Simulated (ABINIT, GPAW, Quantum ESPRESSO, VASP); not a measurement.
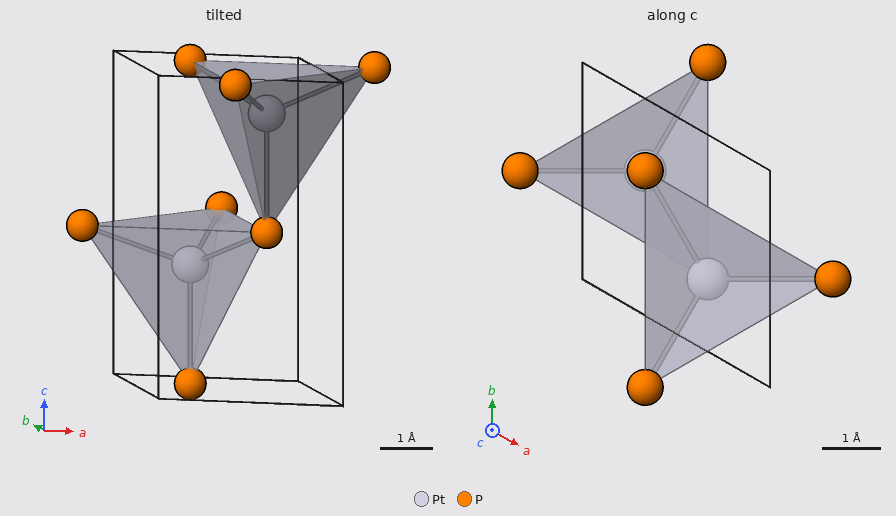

PPt, wurtzite, space group P6₃mc (No. 186), a = 3.743 Å, b = 3.743 Å, c = 6.354 Å, α = 90.00°, β = 90.00°, γ = 120.00° (19.27 Å³/atom). Structure drawing (polyhedral), viewed slightly off an axis and along the c axis. The wireframe shows the conventional unit cell. A few atoms beyond the faces are included. The cell is a structure listed in the Materials Project. It needn't be the stable form of this composition.

The cell was scaled uniformly, at fixed shape and fractional positions, in four programs or potential sets. Alike in all runs: functional PBE; k mesh 8 × 8 × 4 on the run's cell of 4 atoms; occupations fermi-dirac, width 0.05 eV; no spin polarisation; no spin-orbit coupling.

Energies from Quantum ESPRESSO (SSSP 1.3 efficiency):

```tsv
volume (Å³/atom)	E − E(lowest point) (meV/atom)
18.116	34.04
18.502	14.73
18.887	3.69
19.273	0.00
19.658	2.86
20.044	11.50
20.429	25.27
```

Fit a third-order Birch-Murnaghan equation of state to these points.

V0 = 19.29 Å³/atom, B0 = 135 GPa and B0′ = 5.0. V0 lies 0.1 % above the volume of the cell as given.

The same fit in all programs:

```tsv
program	V0 (Å³/atom)	B0 (GPa)	B0′
Quantum ESPRESSO (SSSP 1.3 efficiency)	19.29	135	5.0
ABINIT (JTH PAW PBE v2.0)	?	?	?
VASP (PBE potentials, release 64 Pt, P)	19.27	135	5.0
GPAW (PAW data 1.2.1)	19.40	132	5.0
```

What does ABINIT (JTH PAW PBE v2.0) give?

V0 = 19.41 Å³/atom, B0 = 135 GPa and B0′ = 4.9. The other rows span 19.27 to 19.40 Å³/atom and 132 to 135 GPa.

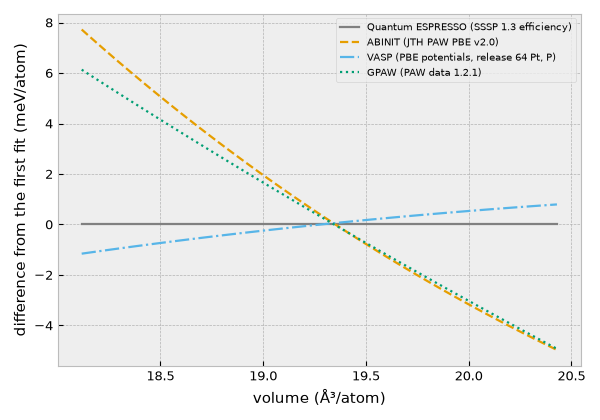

Each fitted curve, counted from its own minimum, less that of Quantum ESPRESSO (SSSP 1.3 efficiency). With one functional throughout, the spread comes from potentials, basis sets and numerical settings; B0′ is uncertain by a few tenths over so narrow a range.

Caveat: the cell was scaled at fixed shape and fractional positions, which overstates the stiffness of a crystal with free parameters, most of all of layers and chains; spin-orbit coupling is left out, which matters for Pt, if less for volumes and forces than for levels.

Wall times with 4 atoms in the input: PBE equation of state in Quantum ESPRESSO, 9.6 min on one thread. The hosts were shared with other jobs, which can slow a run. Quantum ESPRESSO was version 7.5.
